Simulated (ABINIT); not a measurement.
**Run report: Al$_{3}$Cu, positron calculation (part 1 of 2)**

- system: Al$_{3}$Cu (P4/mmm, 4 atoms in the cell)
- method: Kohn-Sham DFT of a periodic cell, LDA, JTH PAW LDA v2.0, no spin polarisation (ABINIT 10.8.3)

The structure derives from a Materials Project entry.

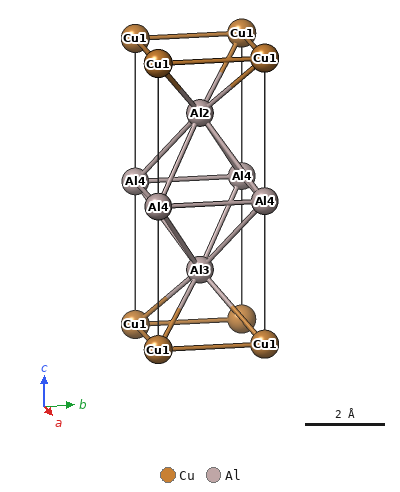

Figure 1. The input geometry (ball-and-stick view of the cell of the calculation, seen slightly off an axis; atoms are numbered from 1 in the order of the input). An atom can appear more than once, as a periodic image. Near neighbours in the periodic cell (some may lie outside the picture): Cu has 8 Al at 2.60 Å and 4 Cu at 2.78 Å; Al has 8 Al at 2.78 to 2.85 Å and 4 Cu at 2.60 Å; Al has 12 Al at 2.78 to 2.85 Å.

### Input
```
# Datasets
ndtset 2

# Pseudopotentials
pp_dirpath "./"
pseudos "Cu.LDA_PW-JTH.xml, Al.LDA_PW-JTH.xml"

# Structure
acell 5.2504253247 5.2504253247 14.1982747087
rprim
     1.0000000000     0.0000000000     0.0000000000
     0.0000000000     1.0000000000     0.0000000000
     0.0000000000     0.0000000000     1.0000000000
ntypat 2
znucl 29 13
natom 4
typat 1 2 2 2
xred
            0.0            0.0            0.0
            1/2            1/2   0.7738844900
            1/2            1/2   0.2261155100
            0.0            0.0            1/2

# Plane-wave basis
ecut 598.650497 eV
pawecutdg 44.0

# Exchange and correlation
ixc 7

# SCF cycle
nstep 80

# Output
iomode 3
prteig 0
prtebands 0
prtwf 0

# Dataset 1: electrons
kptopt1 1
ngkpt1 7 7 3
nshiftk1 1
shiftk1 0.0 0.0 0.0
nband1 18
occopt1 4
tsmear1 0.2 eV
tolvrs1 1.0e-10
prtden1 1

# Dataset 2: positron in the electrons' density
positron2 1
ixcpositron2 31
getden2 1
kptopt2 0
nkpt2 1
kpt2 0.0 0.0 0.0
nband2 1
occopt2 2
occ2 1.0
posocc2 1.0
toldfe2 1.0e-7
nline2 10
nnsclo2 2
optforces2 0
optstress2 0
prtden2 0
```

Launch command:
```bash
abinit run.abi > log 2>&1
```

### What the program printed
```
.Version 10.8.3 of ABINIT
 DATASET    1 : space group P4/m m m (#123); Bravais tP (primitive tetrag.)
================================================================================
 Values of the parameters that define the memory need for DATASET  1.
     intxc =       0    ionmov =       0      iscf =      17    lmnmax =      18
     lnmax =       6     mgfft =      60  mpssoang =       3    mqgrid =    4240
     natom =       4  nloc_mem =       2    nspden =       1   nspinor =       1
    nsppol =       1      nsym =      16    n1xccc =       1    ntypat =       2
    occopt =       4   xclevel =       1
       mpw =        1954          nfft =       34560          nkpt =          20
 PAW method is used; the additional fine FFT grid is defined by:
   mgfftf=        90    nfftf =     92160
================================================================================
================================================================================

 DATASET    2 : space group P4/m m m (#123); Bravais tP (primitive tetrag.)
================================================================================
 Values of the parameters that define the memory need for DATASET  2.
     intxc =       0    ionmov =       0      iscf =      17    lmnmax =      18
     lnmax =       6     mgfft =      60  mpssoang =       3    mqgrid =    4240
     natom =       4  nloc_mem =       2    nspden =       1   nspinor =       1
    nsppol =       1      nsym =      16    n1xccc =       1    ntypat =       2
    occopt =       2   xclevel =       1
       mpw =         967          nfft =       34560          nkpt =           1
 PAW method is used; the additional fine FFT grid is defined by:
   mgfftf=        90    nfftf =     92160
================================================================================
================================================================================

--------------------------------------------------------------------------------
------------- Echo of variables that govern the present computation ------------
--------------------------------------------------------------------------------
 -outvars: echo values of preprocessed input variables --------
            acell      5.2504253247E+00  5.2504253247E+00  1.4198274709E+01 Bohr
              amu      6.35460000E+01  2.69815390E+01
             ecut      2.20000000E+01 Hartree
           getden1          0
           getden2          1
              ixc           7
      ixcpositron1          1
      ixcpositron2         31
           jdtset        1    2
           kptopt1          1
           kptopt2          0
         kptrlatt        7    0    0      0    7    0      0    0    3
          kptrlen1     3.67529773E+01
          kptrlen2     3.00000000E+01
            natom           4
            nband1         18
            nband2          1
           ndtset           2
            ngfft          24      24      60
          ngfftdg          32      32      90
             nkpt1         20
             nkpt2          1
            nline1          4
            nline2         10
           nnsclo1          0
           nnsclo2          2
            nstep          80
             nsym          16
           ntypat           2
           occopt1          4
           occopt2          2
        optforces1          2
        optforces2          0
        optstress1          1
        optstress2          0
        pawecutdg      4.40000000E+01 Hartree
         positron1          0
         positron2          1
           prtden1          1
           prtden2          0
        prtebands           0
           prteig           0
            prtwf           0
           shiftk1     0.00000000E+00  0.00000000E+00  0.00000000E+00
           shiftk2     5.00000000E-01  5.00000000E-01  5.00000000E-01
          spgroup         123
           toldfe1     0.00000000E+00 Hartree
           toldfe2     1.00000000E-07 Hartree
           tolvrs1     1.00000000E-10
           tolvrs2     0.00000000E+00
           tsmear1     7.34986444E-03 Hartree
           tsmear2     1.00000000E-02 Hartree
            typat      1  2  2  2
           useylm           1
           xangst      0.0000000000E+00  0.0000000000E+00  0.0000000000E+00
                       1.3892027137E+00  1.3892027137E+00  5.8145063622E+00
                       1.3892027137E+00  1.3892027137E+00  1.6988970427E+00
                       0.0000000000E+00  0.0000000000E+00  3.7567017024E+00
            xcart      0.0000000000E+00  0.0000000000E+00  0.0000000000E+00
                       2.6252126623E+00  2.6252126623E+00  1.0987824582E+01
                       2.6252126623E+00  2.6252126623E+00  3.2104501269E+00
                       0.0000000000E+00  0.0000000000E+00  7.0991373543E+00
             xred      0.0000000000E+00  0.0000000000E+00  0.0000000000E+00
                       5.0000000000E-01  5.0000000000E-01  7.7388449000E-01
                       5.0000000000E-01  5.0000000000E-01  2.2611551000E-01
                       0.0000000000E+00  0.0000000000E+00  5.0000000000E-01
            znucl       29.00000   13.00000

================================================================================

 chkinp: Checking input parameters for consistency, jdtset=   1.

 chkinp: Checking input parameters for consistency, jdtset=   2.

================================================================================
== DATASET  1 ==================================================================

--- !DatasetInfo
iteration_state: {dtset: 1, }
dimensions: {natom: 4, nkpt: 20, mband: 18, nsppol: 1, nspinor: 1, nspden: 1, mpw: 1954, }
cutoff_energies: {ecut:  22.0, pawecutdg:  44.0, }
electrons: {nelect:   2.80000000E+01, charge:   0.00000000E+00, occopt:   4.00000000E+00, tsmear:   7.34986444E-03, }
meta: {optdriver: 0, ionmov: 0, optcell: 0, iscf: 17, paral_kgb: 0, }
...

 Exchange-correlation functional for the present dataset will be:
  LDA: Perdew-Wang 92 LSD fit to Ceperley-Alder data - ixc=7
  J.P.Perdew and Y.Wang, PRB 45, 13244 (1992)

 Real(R)+Recip(G) space primitive vectors, cartesian coordinates (Bohr,Bohr^-1):
 R(1)=  5.2504253  0.0000000  0.0000000  G(1)=  0.1904608  0.0000000  0.0000000
 R(2)=  0.0000000  5.2504253  0.0000000  G(2)=  0.0000000  0.1904608  0.0000000
 R(3)=  0.0000000  0.0000000 14.1982747  G(3)=  0.0000000  0.0000000  0.0704311
 Unit cell volume ucvol=  3.9140336E+02 bohr^3
 Angles (23,13,12)=  9.00000000E+01  9.00000000E+01  9.00000000E+01 degrees

 Coarse grid specifications (used for wave-functions):

 getcut: wavevector=  0.0000  0.0000  0.0000  ngfft=  24  24  60
         ecut(hartree)=     22.000   => boxcut(ratio)=   2.00142

 Fine grid specifications (used for densities):

 getcut: wavevector=  0.0000  0.0000  0.0000  ngfft=  32  32  90
         ecut(hartree)=     44.000   => boxcut(ratio)=   2.04110

--- Pseudopotential description ------------------------------------------------
- pspini: atom type   1  psp file is ./Cu.LDA_PW-JTH.xml
 Pseudopotential format is: paw10
 basis_size (lnmax)=  6 (lmn_size= 18), orbitals=   0   0   1   1   2   2
 Spheres core radius: rc_sph= 2.00090475
 Shapefunction is SIN type: shapef(r)=[sin(pi*r/rshp)/(pi*r/rshp)]**2
 Radius for shape functions =  1.80603571
 Compensation charge density is not taken into account in XC energy/potential

- pspini: atom type   2  psp file is ./Al.LDA_PW-JTH.xml
 Pseudopotential format is: paw10
 basis_size (lnmax)=  4 (lmn_size=  8), orbitals=   0   0   1   1
 Spheres core radius: rc_sph= 1.90363307
 Shapefunction is SIN type: shapef(r)=[sin(pi*r/rshp)/(pi*r/rshp)]**2
 Radius for shape functions =  1.60786206
 Compensation charge density is not taken into account in XC energy/potential

   6.31298088E+02                                ecore*ucvol(ha*bohr**3)
--------------------------------------------------------------------------------

================================================================================

--- !BeginCycle
iteration_state: {dtset: 1, }
solver: {iscf: 17, nstep: 80, nline: 4, wfoptalg: 10, }
tolerances: {tolvrs: 1.00E-10, }
...

     iter   Etot(hartree)      deltaE(h)  residm     nres2
 ETOT  1  -200.76500549443    -2.008E+02 2.736E+01 5.152E+01
 ETOT  2  -204.83470247603    -4.070E+00 6.227E-02 6.670E+01
 ETOT  3  -204.52407473262     3.106E-01 1.259E-01 2.684E+00
 ETOT  4  -204.51917071196     4.904E-03 5.175E-02 9.263E-01
 ETOT  5  -204.51307544227     6.095E-03 2.305E-02 4.077E-01
 ETOT  6  -204.51086753252     2.208E-03 5.173E-03 1.401E-01
 ETOT  7  -204.51106924175    -2.017E-04 1.096E-02 2.071E-02
 ETOT  8  -204.51108405144    -1.481E-05 6.958E-04 3.035E-03
 ETOT  9  -204.51111559673    -3.155E-05 4.732E-04 2.647E-02
 ETOT 10  -204.51106219617     5.340E-05 1.868E-04 3.039E-03
 ETOT 11  -204.51105548608     6.710E-06 3.289E-04 1.099E-04
 ETOT 12  -204.51105618303    -6.969E-07 6.256E-05 2.361E-04
 ETOT 13  -204.51105595297     2.301E-07 2.467E-04 1.843E-04
 ETOT 14  -204.51105545760     4.954E-07 3.214E-05 4.927E-06
 ETOT 15  -204.51105546926    -1.166E-08 1.794E-04 1.298E-07
 ETOT 16  -204.51105546780     1.455E-09 2.726E-05 2.569E-07
 ETOT 17  -204.51105546716     6.356E-10 1.259E-04 4.279E-09
 ETOT 18  -204.51105546722    -5.804E-11 2.568E-05 2.033E-08
 ETOT 19  -204.51105546719     2.885E-11 8.533E-05 2.962E-10
 ETOT 20  -204.51105546720    -6.537E-12 2.295E-05 5.006E-10
 ETOT 21  -204.51105546720     1.222E-12 7.515E-05 2.966E-11

 At SCF step   21       nres2   =  2.97E-11 < tolvrs=  1.00E-10 =>converged.

 Cartesian components of stress tensor (hartree/bohr^3)
  sigma(1 1)=  5.73095079E-05  sigma(3 2)=  0.00000000E+00
  sigma(2 2)=  5.73095079E-05  sigma(3 1)=  0.00000000E+00
  sigma(3 3)=  1.63249068E-04  sigma(2 1)=  0.00000000E+00

--- !ResultsGS
iteration_state: {dtset: 1, }
comment   : Summary of ground state results
lattice_vectors:
- [  5.2504253,   0.0000000,   0.0000000, ]
- [  0.0000000,   5.2504253,   0.0000000, ]
- [  0.0000000,   0.0000000,  14.1982747, ]
lattice_lengths: [   5.25043,    5.25043,   14.19827, ]
lattice_angles: [ 90.000,  90.000,  90.000, ] # degrees, (23, 13, 12)
lattice_volume:   3.9140336E+02
convergence: {deltae:  1.222E-12, res2:  2.966E-11, residm:  7.515E-05, diffor: null, }
etotal    :  -2.04511055E+02
entropy   :   0.00000000E+00
fermie    :   3.33361206E-01
cartesian_stress_tensor: # hartree/bohr^3
- [  5.73095079E-05,   0.00000000E+00,   0.00000000E+00, ]
- [  0.00000000E+00,   5.73095079E-05,   0.00000000E+00, ]
- [  0.00000000E+00,   0.00000000E+00,   1.63249068E-04, ]
pressure_GPa:  -2.7251E+00
xred      :
- [  0.0000E+00,   0.0000E+00,   0.0000E+00, Cu]
- [  5.0000E-01,   5.0000E-01,   7.7388E-01, Al]
- [  5.0000E-01,   5.0000E-01,   2.2612E-01, Al]
- [  0.0000E+00,   0.0000E+00,   5.0000E-01, Al]
cartesian_forces: # hartree/bohr
- [ -0.00000000E+00,  -0.00000000E+00,  -0.00000000E+00, ]
- [  3.00494096E-31,   3.00494096E-31,   1.47318282E-03, ]
- [ -3.00494096E-31,  -3.00494096E-31,  -1.47318282E-03, ]
- [ -0.00000000E+00,  -0.00000000E+00,  -0.00000000E+00, ]
force_length_stats: {min:   0.00000000E+00, max:   1.47318282E-03, mean:   7.36591411E-04, }
...

 Integrated electronic density in atomic spheres:
 ------------------------------------------------
 Atom  Sphere_radius  Integrated_density
    1        2.00090         17.40028910
    2        1.90363          0.77600351
    3        1.90363          0.77600351
    4        1.90363          0.78779180

================================================================================

 ----iterations are completed or convergence reached----
```

Timing: the ABINIT run behind this (4 atoms in its input) took 33 s of wall time on one thread of Arm Neoverse V2. The host was shared, so the time is rough.
